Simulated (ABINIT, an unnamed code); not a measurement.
# AlN (P6_3mc): elastic constants by linear response, part 2 of 4

Aim: elastic and dielectric response of AlN (P6_3mc).

ABINIT 10.8.3; DFT LDA, scalar-relativistic, plane waves, PseudoDojo norm-conserving pseudopotentials.

So far. Step 5 (Linear response at Γ): The acoustic modes at Γ come out as far as 0.3 cm⁻¹ from zero, where they should vanish, a small numerical error; the Born charges miss their sum rule by 0.0014 e, which is good. The relaxed cell has a = 3.082, c = 4.934 Å (conventional setting).

The database entry behind the starting cell differs from later determinations by our own check (inner coordinate u about 0.002 short), so it need not match the best structure at ambient conditions.

### Step 6. Modes with the sum rule

anaddb reads the merged derivatives, imposes the acoustic sum rule and charge neutrality, and adds the LO-TO term along chosen directions. Relaxed-ion constants follow from the clamped ones, the internal strain and the force constants.

anaddb.abi reads:

```
ddb_filepath "gamma_DDB"
output_file "anaddb.abo"
outdata_prefix "anaddb"
asr 1
chneut 1
enunit 2
eivec 1
nph1l 1
qph1l 0.0 0.0 0.0 1.0
dieflag 3
nph2l 3
qph2l 
    1.0 0.0 0.0 0.0
    0.0 0.0 1.0 0.0
    1.0 1.0 1.0 0.0
elaflag 3
instrflag 1
piezoflag 3
```

mrgddb.in reads:

```
gamma_DDB
merged
2
dfpt_gammao_DS2_DDB
gso_DDB
```

Started as:

```console
$ mrgddb < mrgddb.in > mrgddb.log
$ OMP_NUM_THREADS=1 anaddb anaddb.abi > anaddb.log
```

anaddb.abo, the main output file:

```text
[banners, grids, parts of the stress and lines that vanish by symmetry left out]
-outvars_anaddb: echo values of input variables ----------------------

 Flags :
[...]
Dielectric Tensor and Effective Charges
[...]
Effective charge tensors after
[...]
Phonon wavevector (reduced coordinates) :  0.00000  0.00000  0.00000
 Phonon energies in Hartree :
[...]
Phonon energies in meV     :
-  0.000000E+00  0.000000E+00  0.000000E+00  2.994553E+01  2.994553E+01
-  6.877965E+01  7.751195E+01  8.338418E+01  8.338418E+01  8.472535E+01
-  8.472535E+01  9.122121E+01
 Phonon frequencies in cm-1    :
-  0.000000E+00  0.000000E+00  0.000000E+00  2.415270E+02  2.415270E+02
-  5.547453E+02  6.251760E+02  6.725388E+02  6.725388E+02  6.833560E+02
-  6.833560E+02  7.357487E+02
 Phonon frequencies in Thz     :
-  0.000000E+00  0.000000E+00  0.000000E+00  7.240797E+00  7.240797E+00
-  1.663085E+01  1.874231E+01  2.016221E+01  2.016221E+01  2.048650E+01
-  2.048650E+01  2.205719E+01
 Phonon energies in Kelvin  :
-  0.000000E+00  0.000000E+00  0.000000E+00  3.475034E+02  3.475034E+02
-  7.981547E+02  8.994888E+02  9.676333E+02  9.676333E+02  9.831969E+02
-  9.831969E+02  1.058578E+03
[...]
-  1  0.00000000E+00  0.00000000E+00  2.58687300E-03
-     0.00000000E+00  0.00000000E+00  0.00000000E+00
-  2  0.00000000E+00  0.00000000E+00  2.58687300E-03
-     0.00000000E+00  0.00000000E+00  0.00000000E+00
-  3  0.00000000E+00  0.00000000E+00  2.58687302E-03
-     0.00000000E+00  0.00000000E+00  0.00000000E+00
-  4  0.00000000E+00  0.00000000E+00  2.58687302E-03
-     0.00000000E+00  0.00000000E+00  0.00000000E+00
[...]
-  1  5.33675441E-07 -2.58687293E-03  0.00000000E+00
-     0.00000000E+00  0.00000000E+00  0.00000000E+00
-  2  5.33675441E-07 -2.58687293E-03  0.00000000E+00
-     0.00000000E+00  0.00000000E+00  0.00000000E+00
-  3  5.33675458E-07 -2.58687301E-03  0.00000000E+00
-     0.00000000E+00  0.00000000E+00  0.00000000E+00
-  4  5.33675458E-07 -2.58687301E-03  0.00000000E+00
-     0.00000000E+00  0.00000000E+00  0.00000000E+00
[...]
-  1  2.58687293E-03  5.33676105E-07  0.00000000E+00
-     0.00000000E+00  0.00000000E+00  0.00000000E+00
-  2  2.58687293E-03  5.33676105E-07  0.00000000E+00
-     0.00000000E+00  0.00000000E+00  0.00000000E+00
-  3  2.58687301E-03  5.33676122E-07  0.00000000E+00
-     0.00000000E+00  0.00000000E+00  0.00000000E+00
-  4  2.58687301E-03  5.33676122E-07  0.00000000E+00
-     0.00000000E+00  0.00000000E+00  0.00000000E+00
[...]
-  1  0.00000000E+00 -2.68417457E-03  0.00000000E+00
-     0.00000000E+00  0.00000000E+00  0.00000000E+00
-  2  0.00000000E+00  2.68417457E-03  0.00000000E+00
-     0.00000000E+00  0.00000000E+00  0.00000000E+00
[...]
-     1         -0.000000     0.000000    -0.000000     0.000000
-     2         -0.000000     0.000000     0.000000     0.000000
-     3         -0.000000    -0.000000     0.000000     0.000000
-     4         -0.000000    -0.000000     0.000000     0.000000
-     5         -0.000000    -0.000000     0.000000     0.000000
[...]
-     8         -0.000000    -0.000000     0.000000     0.000000
[...]
-   1     Real    0.0000E+00  0.0000E+00  0.0000E+00  0.0000E+00  0.0000E+00  0.0000E+00  0.0000E+00
[...]
-   2     Real    0.0000E+00  0.0000E+00  0.0000E+00  0.0000E+00  0.0000E+00  0.0000E+00  0.0000E+00
[...]
-   3     Real    0.0000E+00  0.0000E+00  0.0000E+00  0.0000E+00  0.0000E+00  0.0000E+00  0.0000E+00
[...]
-   4     Real    0.0000E+00  0.0000E+00  0.0000E+00  0.0000E+00  0.0000E+00  0.0000E+00  0.0000E+00
[...]
-   5     Real    0.0000E+00  0.0000E+00  0.0000E+00  0.0000E+00  0.0000E+00  0.0000E+00  0.0000E+00
[...]
-   8     Real    0.0000E+00  0.0000E+00  0.0000E+00  0.0000E+00  0.0000E+00  0.0000E+00  0.0000E+00
[...]
-   9     Real    0.0000E+00  0.0000E+00  0.0000E+00  0.0000E+00  0.0000E+00  0.0000E+00  0.0000E+00
[...]
-  10     Real    3.2306E-14  7.4883E-04  0.0000E+00  4.9185E-09  0.0000E+00  0.0000E+00  7.4883E-04
[...]
-  11     Real    7.4883E-04  3.2306E-14  0.0000E+00 -4.9185E-09  0.0000E+00  0.0000E+00  7.4883E-04
[...]
Phonon at Gamma, with non-analyticity in the
[...]
Phonon energies in Hartree :
[...]
Phonon energies in meV     :
[...]
-  9.122121E+01  1.141361E+02
 Phonon frequencies in cm-1    :
[...]
-  7.357487E+02  9.205699E+02
 Phonon frequencies in Thz     :
[...]
-  2.205719E+01  2.759799E+01
 Phonon energies in Kelvin  :
[...]
-  1.058578E+03  1.324495E+03
[...]
Phonon at Gamma, with non-analyticity in the
[...]
Phonon energies in Hartree :
[...]
Phonon energies in meV     :
[...]
-  9.122121E+01  1.110104E+02
 Phonon frequencies in cm-1    :
[...]
-  7.357487E+02  8.953594E+02
 Phonon frequencies in Thz     :
[...]
-  2.205719E+01  2.684220E+01
 Phonon energies in Kelvin  :
[...]
-  1.058578E+03  1.288222E+03
[...]
-  4  2.31435807E-07 -2.58687304E-03 -2.67744701E-07
-     0.00000000E+00  0.00000000E+00  0.00000000E+00
[...]
-  1  2.58687297E-03  2.31427413E-07  0.00000000E+00
-     0.00000000E+00  0.00000000E+00  0.00000000E+00
-  2  2.58687297E-03  2.31427413E-07  0.00000000E+00
-     0.00000000E+00  0.00000000E+00  0.00000000E+00
-  3  2.58687305E-03  2.31427420E-07  0.00000000E+00
-     0.00000000E+00  0.00000000E+00  0.00000000E+00
-  4  2.58687305E-03  2.31427420E-07  0.00000000E+00
-     0.00000000E+00  0.00000000E+00  0.00000000E+00
[...]
-  1  0.00000000E+00 -2.68417457E-03  0.00000000E+00
-     0.00000000E+00  0.00000000E+00  0.00000000E+00
[...]
Phonon at Gamma, with non-analyticity in the
[...]
Phonon energies in Hartree :
[...]
Phonon energies in meV     :
-  0.000000E+00  0.000000E+00  0.000000E+00  2.994553E+01  2.994553E+01
-  6.877965E+01  7.988695E+01  8.338418E+01  8.338418E+01  8.472535E+01
-  9.122121E+01  1.131982E+02
 Phonon frequencies in cm-1    :
-  0.000000E+00  0.000000E+00  0.000000E+00  2.415270E+02  2.415270E+02
-  5.547453E+02  6.443317E+02  6.725388E+02  6.725388E+02  6.833560E+02
-  7.357487E+02  9.130051E+02
 Phonon frequencies in Thz     :
-  0.000000E+00  0.000000E+00  0.000000E+00  7.240797E+00  7.240797E+00
-  1.663085E+01  1.931658E+01  2.016221E+01  2.016221E+01  2.048650E+01
-  2.205719E+01  2.737120E+01
 Phonon energies in Kelvin  :
-  0.000000E+00  0.000000E+00  0.000000E+00  3.475034E+02  3.475034E+02
-  7.981547E+02  9.270496E+02  9.676333E+02  9.676333E+02  9.831969E+02
-  1.058578E+03  1.313611E+03
[...]
-  3  3.72542292E-03  0.00000000E+00  0.00000000E+00
-     0.00000000E+00  0.00000000E+00  0.00000000E+00
-  4 -3.72542292E-03  0.00000000E+00  0.00000000E+00
-     0.00000000E+00  0.00000000E+00  0.00000000E+00
[...]
Direction                     Dielectric constant
[...]
Elastic Tensor (clamped ion) (unit:10^2GP):
[...]
Elastic Tensor (relaxed ion) (unit:10^2GP):
[...]
Calculation of the tensor related to piezoelectric effetc
[...]
Proper piezoelectric constants (clamped ion) (unit:c/m^2)
[...]
Proper piezoelectric constants (relaxed ion) (unit:c/m^2)
[...]
-0.38114851      0.00000000      0.00000004
     -0.00000000     -0.00000000     -0.00000000
-
```

Read from the output:

| Quantity | Value |
| --- | --- |
| mean static dielectric constant | 8.384 |
| highest mode moved by the LO-TO term | 920.6 cm⁻¹ |

No LO-TO term; unit eigenvectors of the mass-weighted matrix, from anaddb's displacements. Modes at Γ, with each element's share of the kinetic energy:

| mode | frequency (cm⁻¹) | Al % | N % |
| --- | --- | --- | --- |
| 1 | 0.0 | 66 | 34 |
| 2 | 0.0 | 66 | 34 |
| 3 | 0.0 | 66 | 34 |
| 4 | 241.5 | 71 | 29 |
| 5 | 241.5 | 71 | 29 |
| 6 | 554.7 | 100 | 0 |
| 7 | 625.2 | 34 | 66 |
| 8 | 672.5 | 29 | 71 |
| 9 | 672.5 | 29 | 71 |
| 10 | 683.4 | 34 | 66 |
| 11 | 683.4 | 34 | 66 |
| 12 | 735.7 | 0 | 100 |

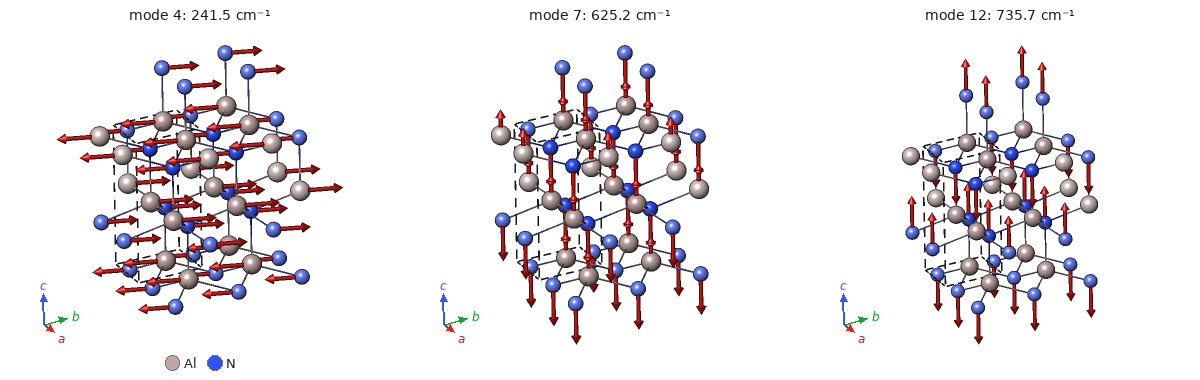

Displacement patterns of modes 4, 7 and 12 at Γ; arrows are exaggerated. 2×2×1 cells are drawn. Some periodic images of atoms are drawn too.

Static dielectric tensor (ions relaxed, fixed cell):

```
7.89 0.00 0.00
0.00 7.89 0.00
0.00 0.00 9.37
```

C, clamped ions (GPa):

```
478.1 104.4  64.4   0.0   0.0   0.0
104.4 478.1  64.4   0.0   0.0   0.0
 64.4  64.4 474.7   0.0   0.0   0.0
  0.0   0.0   0.0 133.7   0.0   0.0
  0.0   0.0   0.0   0.0 133.7   0.0
  0.0   0.0   0.0   0.0   0.0 186.8
```

C, relaxed ions (GPa):

```
399.8 141.7 109.8   0.0   0.0   0.0
141.7 399.8 109.8   0.0   0.0   0.0
109.8 109.8 374.4   0.0   0.0   0.0
  0.0   0.0   0.0 118.0   0.0   0.0
  0.0   0.0   0.0   0.0 118.0   0.0
  0.0   0.0   0.0   0.0   0.0 129.0
```

Piezoelectric e, clamped ions (C/m²). Tensor:

| field along | xx | yy | zz | yz | xz | xy |
| --- | --- | --- | --- | --- | --- | --- |
| x | 0 | 0 | 0 | 0 | 0.322 | 0 |
| y | 0 | 0 | 0 | 0.322 | 0 | 0 |
| z | 0.2419 | 0.2419 | -0.3592 | 0 | 0 | 0 |

Piezoelectric e, relaxed ions (C/m²). Tensor:

| field along | xx | yy | zz | yz | xz | xy |
| --- | --- | --- | --- | --- | --- | --- |
| x | 0 | 0 | 0 | 0 | -0.3811 | 0 |
| y | 0 | 0 | 0 | -0.3811 | 0 | 0 |
| z | -0.6931 | -0.6931 | 1.706 | 0 | 0 | 0 |

The rule moves no optical mode by more than 0.1 cm⁻¹.

### Step 7. Sum rules set otherwise (asr 0)

Without the rule the raw error of the acoustic modes shows.

Changes to anaddb.abi since step 6:

```diff
@@ -3,4 +3,4 @@
 outdata_prefix "anaddb"
-asr 1
-chneut 1
+asr 0
+chneut 0
 enunit 2
```

mrgddb.in is that of step 6.

anaddb.abo, the main output file:

```text
[banners, grids, parts of the stress and lines that vanish by symmetry left out]
-outvars_anaddb: echo values of input variables ----------------------

 Flags :
[...]
Dielectric Tensor and Effective Charges
[...]
Effective charge tensors after
[...]
Phonon wavevector (reduced coordinates) :  0.00000  0.00000  0.00000
 Phonon energies in Hartree :
[...]
Phonon energies in meV     :
- -3.900625E-02 -2.413687E-02 -2.413670E-02  2.994552E+01  2.994552E+01
-  6.877965E+01  7.751193E+01  8.338418E+01  8.338418E+01  8.472534E+01
-  8.472534E+01  9.122119E+01
 Phonon frequencies in cm-1    :
- -3.146066E-01 -1.946770E-01 -1.946756E-01  2.415269E+02  2.415269E+02
-  5.547453E+02  6.251759E+02  6.725387E+02  6.725387E+02  6.833560E+02
-  6.833560E+02  7.357485E+02
 Phonon frequencies in Thz     :
- -9.431669E-03 -5.836269E-03 -5.836228E-03  7.240795E+00  7.240795E+00
-  1.663085E+01  1.874230E+01  2.016220E+01  2.016220E+01  2.048650E+01
-  2.048650E+01  2.205718E+01
 Phonon energies in Kelvin  :
- -4.526487E-01 -2.800967E-01 -2.800948E-01  3.475033E+02  3.475033E+02
-  7.981547E+02  8.994886E+02  9.676332E+02  9.676332E+02  9.831968E+02
-  9.831968E+02  1.058578E+03
[...]
-  1  0.00000000E+00  0.00000000E+00  2.58687234E-03
-     0.00000000E+00  0.00000000E+00  0.00000000E+00
-  2  0.00000000E+00  0.00000000E+00  2.58687234E-03
-     0.00000000E+00  0.00000000E+00  0.00000000E+00
-  3  0.00000000E+00  0.00000000E+00  2.58687430E-03
-     0.00000000E+00  0.00000000E+00  0.00000000E+00
-  4  0.00000000E+00  0.00000000E+00  2.58687430E-03
-     0.00000000E+00  0.00000000E+00  0.00000000E+00
[...]
-  1  0.00000000E+00 -2.58687275E-03  0.00000000E+00
-     0.00000000E+00  0.00000000E+00  0.00000000E+00
-  2  0.00000000E+00 -2.58687275E-03  0.00000000E+00
-     0.00000000E+00  0.00000000E+00  0.00000000E+00
-  3  0.00000000E+00 -2.58687350E-03  0.00000000E+00
-     0.00000000E+00  0.00000000E+00  0.00000000E+00
-  4  0.00000000E+00 -2.58687350E-03  0.00000000E+00
-     0.00000000E+00  0.00000000E+00  0.00000000E+00
[...]
-  1  2.58687275E-03  0.00000000E+00  0.00000000E+00
-     0.00000000E+00  0.00000000E+00  0.00000000E+00
-  2  2.58687275E-03  0.00000000E+00  0.00000000E+00
-     0.00000000E+00  0.00000000E+00  0.00000000E+00
-  3  2.58687350E-03  0.00000000E+00  0.00000000E+00
-     0.00000000E+00  0.00000000E+00  0.00000000E+00
-  4  2.58687350E-03  0.00000000E+00  0.00000000E+00
-     0.00000000E+00  0.00000000E+00  0.00000000E+00
[...]
-  1  0.00000000E+00  2.68417433E-03  0.00000000E+00
-     0.00000000E+00  0.00000000E+00  0.00000000E+00
-  2  0.00000000E+00 -2.68417433E-03  0.00000000E+00
-     0.00000000E+00  0.00000000E+00  0.00000000E+00
[...]
-     1          0.000000    -0.000000    -0.000698     0.000698
-     2         -0.000000     0.000543    -0.000000     0.000543
-     3         -0.000543    -0.000000    -0.000000     0.000543
-     4          0.000000    -0.000000     0.000000     0.000000
-     5         -0.000000    -0.000000     0.000000     0.000000
[...]
-     8          0.000000     0.000000    -0.000000     0.000000
[...]
-   1     Real    0.0000E+00  0.0000E+00  1.3058E-11  0.0000E+00  0.0000E+00  0.0000E+00  1.3058E-11
[...]
-   2     Real    0.0000E+00  7.8802E-12  0.0000E+00  0.0000E+00  0.0000E+00  0.0000E+00  7.8802E-12
[...]
-   3     Real    7.8802E-12  0.0000E+00  0.0000E+00  0.0000E+00  0.0000E+00  0.0000E+00  7.8802E-12
[...]
-   4     Real    0.0000E+00  0.0000E+00  0.0000E+00  0.0000E+00  0.0000E+00  0.0000E+00  0.0000E+00
[...]
-   5     Real    0.0000E+00  0.0000E+00  0.0000E+00  0.0000E+00  0.0000E+00  0.0000E+00  0.0000E+00
[...]
-   8     Real    0.0000E+00  0.0000E+00  0.0000E+00  0.0000E+00  0.0000E+00  0.0000E+00  0.0000E+00
[...]
-   9     Real    0.0000E+00  0.0000E+00  0.0000E+00  0.0000E+00  0.0000E+00  0.0000E+00  0.0000E+00
[...]
-  10     Real    4.8972E-14  7.4889E-04  0.0000E+00 -6.0559E-09  0.0000E+00  0.0000E+00  7.4889E-04
[...]
-  11     Real    7.4889E-04  4.8972E-14  0.0000E+00  6.0559E-09  0.0000E+00  0.0000E+00  7.4889E-04
[...]
Phonon at Gamma, with non-analyticity in the
[...]
Phonon energies in Hartree :
[...]
Phonon energies in meV     :
[...]
-  9.122119E+01  1.141379E+02
 Phonon frequencies in cm-1    :
[...]
-  7.357485E+02  9.205840E+02
 Phonon frequencies in Thz     :
[...]
-  2.205718E+01  2.759841E+01
 Phonon energies in Kelvin  :
[...]
-  1.058578E+03  1.324515E+03
[...]
Phonon at Gamma, with non-analyticity in the
[...]
Phonon energies in Hartree :
[...]
Phonon energies in meV     :
[...]
-  9.122119E+01  1.110128E+02
 Phonon frequencies in cm-1    :
[...]
-  7.357485E+02  8.953782E+02
 Phonon frequencies in Thz     :
[...]
-  2.205718E+01  2.684276E+01
 Phonon energies in Kelvin  :
[...]
-  1.058578E+03  1.288250E+03
[...]
-  4  0.00000000E+00  2.58687350E-03  0.00000000E+00
-     0.00000000E+00  0.00000000E+00  0.00000000E+00
[...]
-  1  2.58687275E-03  0.00000000E+00  0.00000000E+00
-     0.00000000E+00  0.00000000E+00  0.00000000E+00
-  2  2.58687275E-03  0.00000000E+00  0.00000000E+00
-     0.00000000E+00  0.00000000E+00  0.00000000E+00
-  3  2.58687350E-03  0.00000000E+00  0.00000000E+00
-     0.00000000E+00  0.00000000E+00  0.00000000E+00
-  4  2.58687350E-03  0.00000000E+00  0.00000000E+00
-     0.00000000E+00  0.00000000E+00  0.00000000E+00
[...]
-  1  0.00000000E+00  2.68417433E-03  0.00000000E+00
-     0.00000000E+00  0.00000000E+00  0.00000000E+00
[...]
Phonon at Gamma, with non-analyticity in the
[...]
Phonon energies in Hartree :
[...]
Phonon energies in meV     :
- -3.878466E-02 -2.413678E-02 -2.368335E-02  2.994552E+01  2.994552E+01
-  6.877965E+01  7.988698E+01  8.338418E+01  8.338418E+01  8.472534E+01
-  9.122119E+01  1.132001E+02
 Phonon frequencies in cm-1    :
- -3.128194E-01 -1.946763E-01 -1.910191E-01  2.415269E+02  2.415269E+02
-  5.547453E+02  6.443320E+02  6.725387E+02  6.725387E+02  6.833560E+02
-  7.357485E+02  9.130205E+02
 Phonon frequencies in Thz     :
- -9.378090E-03 -5.836248E-03 -5.726610E-03  7.240795E+00  7.240795E+00
-  1.663085E+01  1.931659E+01  2.016220E+01  2.016220E+01  2.048650E+01
-  2.205718E+01  2.737167E+01
 Phonon energies in Kelvin  :
- -4.500773E-01 -2.800958E-01 -2.748339E-01  3.475033E+02  3.475033E+02
-  7.981547E+02  9.270499E+02  9.676332E+02  9.676332E+02  9.831968E+02
-  1.058578E+03  1.313633E+03
[...]
-  3  3.72542259E-03  0.00000000E+00  0.00000000E+00
-     0.00000000E+00  0.00000000E+00  0.00000000E+00
-  4 -3.72542259E-03  0.00000000E+00  0.00000000E+00
-     0.00000000E+00  0.00000000E+00  0.00000000E+00
[...]
Direction                     Dielectric constant
[...]
Elastic Tensor (clamped ion) (unit:10^2GP):
[...]
Elastic Tensor (relaxed ion) (unit:10^2GP):
[...]
Calculation of the tensor related to piezoelectric effetc
[...]
Proper piezoelectric constants (clamped ion) (unit:c/m^2)
[...]
Proper piezoelectric constants (relaxed ion) (unit:c/m^2)
[...]
-0.38114851      0.00000000      0.00000004
     -0.00000000     -0.00000000     -0.00000000
-
```

Zone-centre frequencies as printed; negative means imaginary. Modes:

| mode | frequency (cm⁻¹) |
| --- | --- |
| 1 | -0.31 |
| 2 | -0.19 |
| 3 | -0.19 |
| 4 | 241.5 |
| 5 | 241.5 |
| 6 | 554.8 |
| 7 | 625.2 |
| 8 | 672.5 |
| 9 | 672.5 |
| 10 | 683.4 |
| 11 | 683.4 |
| 12 | 735.8 |

(Part 2 of 4 ends here.)

[Host names and launcher messages were left out of these logs when they were recorded.]

[Logs are printed without paths, hosts, clocks, repeated set-up lines and the standing remarks that a program may print on its own settings, such as how far it seeks lower states.]

[Hosts, paths, dates, database ids (printed as entryN), source tags and the programs' standing remarks are cut or masked in the printed files.]
